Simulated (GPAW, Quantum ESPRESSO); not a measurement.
# Near-edge structure at the O K edge of HfPbO3 (Pm-3m), part 3 of 4

Do two independent programs agree on the O K edge of HfPbO3 (Pm-3m)? The same cell and functional are run with XSpectra and with GPAW.

Quantum ESPRESSO 7.5 and GPAW 26.7.0; core-hole supercells, plane-wave PAW LDA.

So far. Step 8 (Spectrum with FCH, O atom 3 (Quantum ESPRESSO)): The hole costs E(hole) − E(ground) = 522.00 eV, and the lowest empty level of the hole cell lies at 11.51 eV, which puts the zero at 533.51 eV. One term is added: -8.83 eV, since the hole is spin-paired here and a spin-polarised one costs that much less in the free atom (computed apart). The photon energy is then 524.68 eV.

## (9) Another broadening

Level of this step: X-ray absorption near-edge structure, plane-wave PAW LDA, one-electron final states by a Lanczos continued fraction (Quantum ESPRESSO).

The final state's lifetime shortens with energy, so measured features broaden above the edge; the saved Lanczos coefficients are redrawn with a width that grows.

File xspectra_plot.in:

```
&input_xspectra
   calculation='xanes_dipole', edge='K'
   prefix='x', outdir='tmp', xiabs=3, xe0=10.4792
   xonly_plot=.true., x_save_file='xanes.sav'
   xniter=3000, xcheck_conv=20, xerror=0.005
   xcoordcrys=.false., xepsilon(1)=1, xepsilon(2)=0, xepsilon(3)=0
/
&plot
   xnepoint=413, xemin=-10, xemax=45, terminator=.true., cut_occ_states=.true.
   gamma_mode='variable', gamma_energy(1)=4, gamma_energy(2)=25, gamma_value(1)=0.3, gamma_value(2)=2.5
/
&pseudos
   filecore='../O.wfc'
/
&cut_occ
   cut_desmooth=0.1, cut_stepl=0.05, cut_stepu=0.05, cut_ierror=1e-5
/
6 6 6 0 0 0
```

Started as:

```
$ OMP_NUM_THREADS=1 xspectra.x -in xspectra_plot.in > xspectra_plot.out
```

Numbers of over 12 decimals in the logs are rounded to 6 here.

The program printed:

```text
     [... banner and references ...]
Reading input_file
     -------------------------------------------------------------------------

     calculation: xanes_dipole

     xonly_plot: TRUE
        => only the spectrum plot

     main plot parameters:
        cut_occ_states: TRUE
        gamma_mode:  variable
        -> first, constant up to point ( 4.00, 0.30) [eV]
        -> then, linear up to point (25.00, 2.50) [eV]
        -> finally, constant up to xemax
        xemin [eV]: -10.00
        xemax [eV]:  45.00
        xnepoint:  413
[...]
xemin [eV]: -10.00
        xemax [eV]:  45.00
        xnepoint:  413
        energy-dependent broadening parameter:
         -> first, constant up to point ( 4.00, 0.30) [eV]
         -> then, linear up to point (25.00, 2.50) [eV]
         -> finally, constant up to xemax
        Core level energy [eV]:  -543.1
         (from electron binding energy of neutral atoms in X-ray data booklet)

     Cross-section successfully written in xanes.dat

     -------------------------------------------------------------------------
                                END JOB XSpectra
     -------------------------------------------------------------------------
[key lines of the parts left out:]
Fermi level [eV]:   9.4463
```

Run time: 5.6 s. Hardware: 1 MPI rank of Arm Neoverse V1, shared host; peak memory 0.05 GiB.

With a Lorentzian half width 0.3 eV up to 4 eV, rising linearly to 2.5 eV at 25 eV (counted from xe0, 1.0 eV below the zero used here), the maxima are 1.8 eV (1.84), 3.5 eV (0.97), 9.1 eV (1.89) and 16.1 eV (0.96).

## (10) Supercell with XCH, O atom 3 (Quantum ESPRESSO)

The holes are 5.9 Å apart. The excited electron is kept in the cell, where it fills the lowest empty states and screens the hole.

Changed against the first core-hole run: core hole to XCH.

File scf.in:

```
&control
   calculation='scf', prefix='x', pseudo_dir='../pp', outdir='tmp', tprnfor=.true.
/
&system
   ibrav=0, nat=10, ntyp=4, nbnd=55
   ecutwfc=50, ecutrho=360
   occupations='smearing', smearing='gaussian', degauss=0.003
/
&electrons
   conv_thr=1.0e-07, electron_maxstep=120
   mixing_beta=0.5
/
ATOMIC_SPECIES
Pb 1.0 Pb.lda-dn-kjpaw.UPF
Hf 1.0 Hf.lda-spn-kjpaw.UPF
O0 1.0 O.lda-n-kjpaw-1sch.UPF
O 1.0 O.lda-n-kjpaw.UPF
CELL_PARAMETERS angstrom
  4.15548100 0.00000000 4.15548100
  0.00000000 4.15548100 4.15548100
  -4.15548100 0.00000000 4.15548100
ATOMIC_POSITIONS crystal
Pb   0.00000000 0.00000000 0.00000000
Pb   0.50000000 0.00000000 0.50000000
Hf   0.25000000 0.50000000 0.75000000
Hf   0.75000000 0.50000000 0.25000000
O0   0.00000000 0.50000000 0.50000000
O    0.50000000 0.50000000 0.00000000
O    0.50000000 0.00000000 0.00000000
O    0.00000000 0.00000000 0.50000000
O    0.00000000 0.50000000 0.00000000
O    0.50000000 0.50000000 0.50000000
K_POINTS automatic
4 4 4 0 0 0
```

Started as:

```
$ OMP_NUM_THREADS=1 mpirun --oversubscribe --bind-to none -np 4 pw.x -nk 4 -in scf.in > scf.out
```

The program printed:

```text
     [... banner and references ...]
[banner, memory and clock lines left out]
using ibrav=0 with symmetry is DISCOURAGED, use correct ibrav instead

     G-vector sticks info

     bravais-lattice index     =            0
     lattice parameter (alat)  =      11.1054  a.u.
     unit-cell volume          =     968.4796 (a.u.)^3
     number of atoms/cell      =           10
     number of atomic types    =            4
     number of electrons       =        89.00
     number of Kohn-Sham states=           55
     kinetic-energy cutoff     =      50.0000  Ry
     charge density cutoff     =     360.0000  Ry
     scf convergence threshold =      1.0E-07
     mixing beta               =       0.5000
     number of iterations used =            8  plain     mixing
     Exchange-correlation= SLA  PZ   NOGX NOGC
                           (   1   1   0   0   0   0   0)

     celldm(1)=  11.105425  celldm(2)=   0.000000  celldm(3)=   0.000000
     celldm(4)=   0.000000  celldm(5)=   0.000000  celldm(6)=   0.000000

     crystal axes: (cart. coord. in units of alat)
               a(1) = (   0.707107   0.000000   0.707107 )
               a(2) = (   0.000000   0.707107   0.707107 )
               a(3) = (  -0.707107   0.000000   0.707107 )

     reciprocal axes: (cart. coord. in units 2 pi/alat)
               b(1) = (  0.707107 -0.707107  0.707107 )
               b(2) = (  0.000000  1.414214 -0.000000 )
               b(3) = ( -0.707107 -0.707107  0.707107 )

     PseudoPot. #1 for Pb:     Pseudo is Projector augmented-wave + core cor, Zval = 14.0

     PseudoPot. #2 for Hf:     Pseudo is Projector augmented-wave + core cor, Zval = 12.0

[...]
ethr =  1.91E-10,  avg # of iterations =  1.4

     End of self-consistent calculation

          k = 0.0000 0.0000 0.0000 (  5817 PWs)   bands (ev):

   -51.0331 -51.0311 -20.0707 -19.9049 -19.8409 -19.8409 -19.7263 -19.7263
   -10.9816  -7.3256  -6.7836  -6.4622  -6.3135  -6.3135  -5.7839  -5.7781
    -5.7753  -5.7753  -5.7412  -5.7305  -5.6671  -5.5212  -5.3491  -5.3491
     2.0607   2.9053   2.9053   3.2567   3.5943   4.7632   4.9109   5.3222
     5.7071   5.7071   6.3259   7.2443   7.2443   7.6660   8.2159   8.5554
     8.5554   8.9694   8.9694   9.2531  13.0283  13.0283  13.1726  14.5331
    14.5331  15.1173  15.6454  15.6454  15.8293  16.6275  16.6277

     [... bands of 12 further k-points ...]

     the Fermi energy is    12.3928 ev

!    total energy              =   -3308.90148029 Ry
     total all-electron energy =   -144620.921613 Ry
     estimated scf accuracy    <       0.00000006 Ry
     smearing contrib. (-TS)   =      -0.00020566 Ry
     internal energy E=F+TS    =   -3308.90127463 Ry

     The total energy is F=E-TS. E is the sum of the following terms:
     one-electron contribution =    -131.50544092 Ry
     hartree contribution      =     132.22844351 Ry
     xc contribution           =    -192.75541438 Ry
     ewald contribution        =    -518.51702397 Ry
     one-center paw contrib.   =   -2598.35183888 Ry

     convergence has been achieved in  12 iterations

     Forces acting on atoms (cartesian axes, Ry/au):

     atom    1 type  1   force =     0.00000000   -0.00000000   -0.00000000
     atom    2 type  1   force =     0.00000000    0.00000000   -0.00000000
     atom    3 type  2   force =     0.00000000   -0.00000000    0.10280201
[...]
atom    9 type  4   force =    -0.00000000    0.00000000    0.00000000
     atom   10 type  4   force =    -0.00000000    0.00000000    0.00000000

     Total force =     0.145384     Total SCF correction =     0.000025

     XML data file, charge density, pseudopotentials, collected wavefunctions
```

Elapsed: 53 s, on 4 MPI ranks; peak memory 0.25 GiB.

Energy with the hole: -1967667.879 eV, cores included.

## (11) Excitation energy, O atom 3 (Quantum ESPRESSO)

With the excited electron kept in the cell the system stays neutral, and the energy difference is an excitation energy by itself. In a small cell that electron takes up a good share of the lowest empty band, or all of one, which shifts the value from the true onset.

The total-energy difference is 534.22 eV. With the free-atom term of -8.83 eV for this edge, the photon energy is 525.39 eV.

## (12) The field without a hole (GPAW)

The second program starts from its own ground state, on the same cell and functional.

File scf.py:

```python
import numpy as np
from ase import Atoms
from ase.parallel import parprint, paropen
from gpaw import GPAW, PW, FermiDirac, Mixer, MixerDif, setup_paths
from gpaw.test import gen
setup_paths.insert(0, '.')
gen('O', name='nch1s', xcname='LDA', corehole=(1, 0, 0), write_xml=True)
from gpaw.mpi import world
world.barrier()

atoms = Atoms('PbHfO3',
    cell=[[4.155481, 0, 0],
     [0, 4.155481, 0],
     [0, 0, 4.155481]],
    scaled_positions=[[0, 0, 0],
     [0.5, 0.5, 0.5],
     [0.5, 0.5, 0],
     [0.5, 0, 0.5],
     [0, 0.5, 0.5]],
    pbc=True)
atoms.calc = calc = GPAW(legacy_gpaw=True, mode=PW(500), xc='LDA', setups={2: 'nch1s'},
    kpts={'size': (6, 6, 6), 'gamma': True}, occupations=FermiDirac(0.05),
    charge=0, mixer=Mixer(0.1, 5, 50), maxiter=150,
    convergence={'density': 0.0001}, txt='scf.txt')
energy = atoms.get_potential_energy() + calc.get_reference_energy()
ef = calc.get_fermi_level()
out = dict(energy=energy, fermi=ef, forces=atoms.get_forces().tolist())
parprint(f'all-electron energy {energy:.4f} eV, Fermi level {ef:.4f} eV')
ev = np.array([[calc.get_eigenvalues(k, s) for k in range(len(calc.get_ibz_k_points()))] for s in range(calc.get_number_of_spins())])
out['homo'], out['lumo'], out['counts'] = ev[ev < ef].max(), ev[ev > ef].min(), sorted(set((ev < ef).sum((0, 2)).tolist()))
out['filled'] = (ev[:, 0] < ef).sum(1).tolist()
import json
with paropen('out.json', 'w') as f:
    json.dump(out, f)
```

Started as:

```
$ OMP_NUM_THREADS=1 mpirun -n 4 gpaw python scf.py
```

The program printed:

```text
Input parameters:
  convergence: {density: 0.0001}
  kpts: {gamma: True,
         size: (6, 6, 6)}
  maxiter: 150
  mixer: {backend: pulay,
          beta: 0.1,
          method: separate,
          nmaxold: 5,
          weight: 50}
  mode: {ecut: 500.0,
         name: pw}
  occupations: {fixmagmom: False,
                name: fermi-dirac,
                width: 0.05}
  setups: {2: nch1s}

Initialize ...

[...]
2s(2) :    -0.872866     1.079797
*s    :     0.127134
2p(4) :    -0.337925     0.876472
*p    :     0.662075
*d    :     0.000000
--------------------------------

Diagonalizing with gridspacing h=0.050

state   all-electron     PAW
-------------------------------
2s:      -0.872866    -0.873954
2p:      -0.337925    -0.341740
*d:                    0.050276
*f:                    0.077289
-------------------------------
all-electron energy -982738.0938 eV, Fermi level 6.9859 eV
[key lines of the parts left out:]
Converged after 16 iterations.
Dipole moment: (0.000000, 0.000000, 0.000000) |e|*Ang
Free energy:    -42.107428
Fermi level: 6.98587
```

The mesh shows a gap of 2.25 eV, so the hole is first treated in a charged cell, without the excited electron.

## (13) Spectrum without a core hole, O atom 3 (GPAW)

Without a hole the spectrum is the empty density of states of the right symmetry on the absorber, weighted by matrix elements. It needs only the small cell and serves as the baseline. The data set with a hole of occupation 0 only carries the core orbital.

File xas.py:

```python
import numpy as np
from ase import Atoms
from ase.parallel import parprint, paropen
from gpaw import GPAW, PW, FermiDirac, Mixer, MixerDif, setup_paths
from gpaw.test import gen
setup_paths.insert(0, '.')
gen('O', name='nch1s', xcname='LDA', corehole=(1, 0, 0), write_xml=True)
from gpaw.mpi import world
world.barrier()

atoms = Atoms('PbHfO3',
    cell=[[4.155481, 0, 0],
     [0, 4.155481, 0],
     [0, 0, 4.155481]],
    scaled_positions=[[0, 0, 0],
     [0.5, 0.5, 0.5],
     [0.5, 0.5, 0],
     [0.5, 0, 0.5],
     [0, 0.5, 0.5]],
    pbc=True)
atoms.calc = calc = GPAW(legacy_gpaw=True, mode=PW(500), xc='LDA', setups={2: 'nch1s'},
    kpts={'size': (6, 6, 6), 'gamma': True}, occupations=FermiDirac(0.02),
    charge=0, mixer=Mixer(0.1, 5, 50), maxiter=150,
    convergence={'density': 0.0001}, txt='scf.txt')
energy = atoms.get_potential_energy() + calc.get_reference_energy()
ef = calc.get_fermi_level()
out = dict(energy=energy, fermi=ef, forces=atoms.get_forces().tolist())
parprint(f'all-electron energy {energy:.4f} eV, Fermi level {ef:.4f} eV')
ev = np.array([[calc.get_eigenvalues(k, s) for k in range(len(calc.get_ibz_k_points()))] for s in range(calc.get_number_of_spins())])
out['homo'], out['lumo'], out['counts'] = ev[ev < ef].max(), ev[ev > ef].min(), sorted(set((ev < ef).sum((0, 2)).tolist()))
out['filled'] = (ev[:, 0] < ef).sum(1).tolist()

from ase.units import Ha
from gpaw.xas import dipole_matrix_elements
nb = int(calc.get_number_of_electrons() / 2) + 51
top, nb = nb, nb + 8 + nb // 12
nscf = calc.fixed_density(kpts={'size': (6, 6, 6), 'gamma': True}, nbands=nb,
    convergence={'bands': top, 'eigenstates': 1e-5}, maxiter=60, txt='nscf.txt')
cell = atoms.cell.array
ops = [cell.T @ U.T @ np.linalg.inv(cell.T) for U in nscf.wfs.kd.symmetry.op_scc]
filled = [22]  # bands filled in the ground state, by spin
E = np.arange(-25, 34, 0.1)
fwhm = np.interp(E, [4, 25], [0.9, 3.5])
Y, X, zero, highest = 0, 0, 1e9, 1e9
for spin in range(nscf.get_number_of_spins()):
    wfs = nscf.wfs
    A = dipole_matrix_elements(wfs.setups[2])
    eps = np.zeros((wfs.kd.nibzkpts, nb))
    d = np.zeros((3, A.shape[1], wfs.kd.nibzkpts, nb), complex)
    for kpt in wfs.kpt_u:
        if kpt.s == spin and 2 in kpt.P_ani:
            eps[kpt.k] = kpt.eps_n * Ha
            d[:, :, kpt.k] = (kpt.weight * wfs.nspins / 2) ** 0.5 * np.inner(A, kpt.P_ani[2])
    world.sum(eps)
    world.sum(d)
    T = np.einsum('amkn,bmkn->abkn', d, d.conj()).real
    T = sum(np.einsum('ai,ijkn,bj->abkn', R, T, R) for R in ops) / len(ops)
    empty = np.ones_like(eps, bool) & (np.arange(nb) >= filled[spin])
    zero, highest = min(zero, eps[empty].min()), min(highest, eps[:, top - 1].min())
    lines = [(eps, T, empty)] if spin == 0 else lines + [(eps, T, empty)]
for eps, T, empty in lines:
    f = np.einsum('aakn->akn', T).reshape(3, -1)
    x = eps.ravel() - zero
    w = np.interp(x, E, fwhm) / 2.35482
    g = np.exp(-0.5 * ((E[:, None] - x) / w) ** 2) / (w * (2 * np.pi) ** 0.5)
    Y = Y + (f * empty.ravel()) @ g.T
    X = X + (f * ~empty.ravel()) @ g.T
out.update(E=E.round(2).tolist(), xas=Y.tolist(), xes=X.tolist(), zero=zero, valid=highest - zero, nk=len(eps), nb=nb)
for i in range(0, len(E), 10):
    parprint(f'{E[i]:7.2f}', *(f'{v:10.3e}' for v in Y[:, i]))
import json
with paropen('out.json', 'w') as f:
    json.dump(out, f)
```

Started as:

```
$ OMP_NUM_THREADS=1 mpirun -n 4 gpaw python xas.py
```

The program printed:

```text
Input parameters:
  convergence: {density: 0.0001}
  kpts: {gamma: True,
         size: (6, 6, 6)}
  maxiter: 150
  mixer: {backend: pulay,
          beta: 0.1,
          method: separate,
          nmaxold: 5,
          weight: 50}
  mode: {ecut: 500.0,
         name: pw}
  occupations: {fixmagmom: False,
                name: fermi-dirac,
                width: 0.02}
  setups: {2: nch1s}

Initialize ...

[...]
*p    :     0.662075
*d    :     0.000000
--------------------------------

Diagonalizing with gridspacing h=0.050

state   all-electron     PAW
-------------------------------
2s:      -0.872866    -0.873954
2p:      -0.337925    -0.341740
*d:                    0.050276
*f:                    0.077289
-------------------------------
all-electron energy -982738.0938 eV, Fermi level 6.3709 eV
[...]
32.00  7.625e-05  7.625e-05  9.408e-05
  33.00  6.851e-05  6.851e-05  1.081e-04
[key lines of the parts left out:]
Converged after 16 iterations.
Dipole moment: (0.000000, 0.000000, 0.000000) |e|*Ang
Free energy:    -42.107428
Fermi level: 6.37085
```

The O K spectrum, O atom 3, no core hole (energy from the lowest empty level; intensity scaled to a mean of 1 over the first 20 eV):

```csv
E (eV),intensity
-2.0,0.00
-0.5,0.00
1.0,0.42
2.5,2.34
4.0,1.45
5.5,0.49
7.0,0.22
8.5,0.65
10.0,1.92
11.5,1.81
13.0,0.80
14.5,0.60
16.0,1.02
17.5,1.06
19.0,0.65
20.5,0.38
22.0,0.30
23.5,0.33
25.0,0.42
26.5,0.47
28.0,0.54
29.5,0.68
31.0,0.83
```

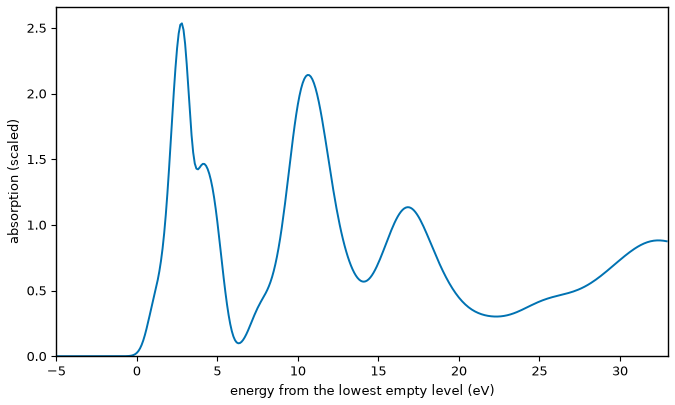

The O K edge, O atom 3, no core hole: main maxima at 2.8, 4.1 and 10.6 eV.

Main maxima below 24 eV (height): 2.8 eV (2.53), 4.1 eV (1.46), 10.6 eV (2.14) and 16.8 eV (1.13). 

The same matrix elements for filled bands give the O K emission of O atom 3 (ground-state approximation; energy from the lowest empty level, largest value 1):

```csv
E (eV),emission
-24.0,0.00
-22.5,0.00
-21.0,0.00
-19.5,0.00
-18.0,0.00
-16.5,0.00
-15.0,0.00
-13.5,0.00
-12.0,0.00
-10.5,0.00
-9.0,0.02
-7.5,0.01
-6.0,0.42
-4.5,0.58
-3.0,1.00
-1.5,0.02
0.0,0.00
1.5,0.00
3.0,0.00
```

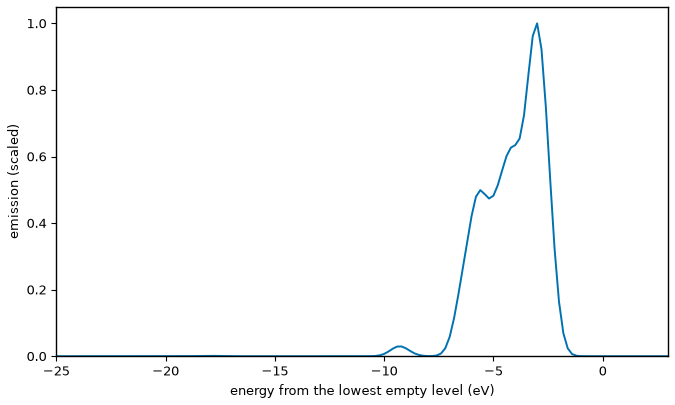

X-ray emission from the filled bands.

Emission maxima: -3.0 eV (1.00).

## (14) Reference energy of the supercell (GPAW)

Total energies of two programs can't be mixed, so the cell and mesh of GPAW's hole run get a reference energy of their own.

Changes to scf.py since step 12:

```diff
@@ -10,14 +10,19 @@
 
-atoms = Atoms('PbHfO3',
-    cell=[[4.155481, 0, 0],
-     [0, 4.155481, 0],
-     [0, 0, 4.155481]],
+atoms = Atoms('Pb2Hf2O6',
+    cell=[[4.155481, 0, 4.155481],
+     [0, 4.155481, 4.155481],
+     [-4.155481, 0, 4.155481]],
     scaled_positions=[[0, 0, 0],
-     [0.5, 0.5, 0.5],
+     [0.5, 0, 0.5],
+     [0.25, 0.5, 0.75],
+     [0.75, 0.5, 0.25],
+     [0, 0.5, 0.5],
      [0.5, 0.5, 0],
-     [0.5, 0, 0.5],
-     [0, 0.5, 0.5]],
+     [0.5, 0, 0],
+     [0, 0, 0.5],
+     [0, 0.5, 0],
+     [0.5, 0.5, 0.5]],
     pbc=True)
-atoms.calc = calc = GPAW(legacy_gpaw=True, mode=PW(500), xc='LDA', setups={2: 'nch1s'},
-    kpts={'size': (6, 6, 6), 'gamma': True}, occupations=FermiDirac(0.05),
+atoms.calc = calc = GPAW(legacy_gpaw=True, mode=PW(500), xc='LDA', setups={4: 'nch1s'},
+    kpts={'size': (4, 4, 4), 'gamma': True}, occupations=FermiDirac(0.02),
     charge=0, mixer=Mixer(0.1, 5, 50), maxiter=150,
```

Started as:

```
$ OMP_NUM_THREADS=1 mpirun -n 4 gpaw python scf.py
```

The program printed:

```text
Input parameters:
  convergence: {density: 0.0001}
  kpts: {gamma: True,
         size: (4, 4, 4)}
  maxiter: 150
  mixer: {backend: pulay,
          beta: 0.1,
          method: separate,
          nmaxold: 5,
          weight: 50}
  mode: {ecut: 500.0,
         name: pw}
  occupations: {fixmagmom: False,
                name: fermi-dirac,
                width: 0.02}
  setups: {4: nch1s}

Initialize ...

[...]
2s(2) :    -0.872866     1.079797
*s    :     0.127134
2p(4) :    -0.337925     0.876472
*p    :     0.662075
*d    :     0.000000
--------------------------------

Diagonalizing with gridspacing h=0.050

state   all-electron     PAW
-------------------------------
2s:      -0.872866    -0.873954
2p:      -0.337925    -0.341740
*d:                    0.050276
*f:                    0.077289
-------------------------------
all-electron energy -1965476.1767 eV, Fermi level 6.3909 eV
[key lines of the parts left out:]
Converged after 19 iterations.
Dipole moment: (0.000000, 0.000000, -0.000000) |e|*Ang
Free energy:    -84.204093
Fermi level: 6.39087
```

Reference energy: -1965476.177 eV with the cores included.

[end of part 3 of 4]

[Banner, clock and machine lines of the logs are left out without a mark of their own.]

[Logs are printed without paths, hosts, clocks, repeated set-up lines and the standing remarks that a program may print on its own settings, such as how far it seeks lower states.]

[Hosts, paths, dates, database ids (printed as entryN), source tags and the programs' standing remarks are cut or masked in the printed files.]

[Lists of maxima count a maximum above −3 eV only where it reaches 4 % of the highest in the window and stands out from its surroundings by 2 % of it (1.5 % where it reaches 55 %); shoulders and weaker maxima are passed over, and of the rest the first, up to two pre-edge ones and the few strongest are named.]
